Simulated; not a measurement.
# Band structure of WS₂, by element

Two layers of WS₂, a = 3.170 Å in the plane. Calculated with the r²SCAN functional and spin–orbit coupling (a plane-wave cutoff of 500 eV and 12 × 12 × 1 k-points). The size of the dots shows how much of each state lies on each element, as shares of the weight projected on atoms.

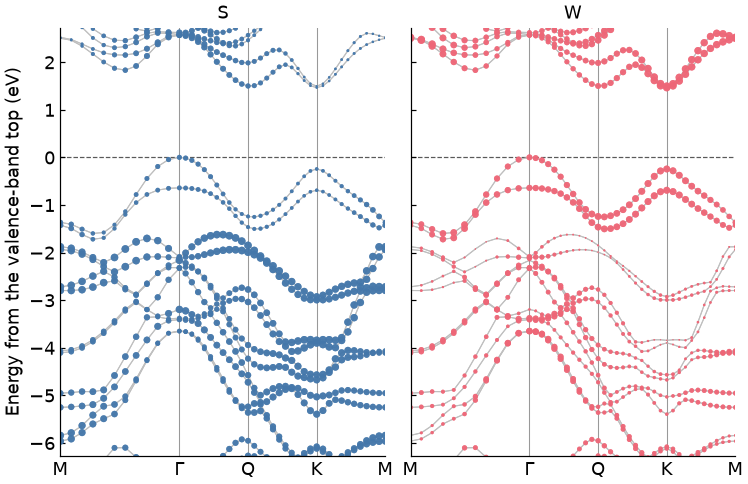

At the valence-band top, at Γ, 58 % of the weight lies on W and 42 % on S. At the conduction-band bottom, at K, 91 % of the weight lies on W and 9 % on S. Along this path the valence-band top lies at Γ and the conduction-band bottom at K. That makes an indirect gap of 1.47 eV. Vertical transitions start at 1.71 eV, at K.

Measured cost: 1.8 min on 4 threads of Arm Neoverse V2, shared host (SCF and bands, r2SCAN+D3(BJ), spin-orbit, WS2, 6 atoms, k-mesh 12×12×1, cutoff 500 eV).
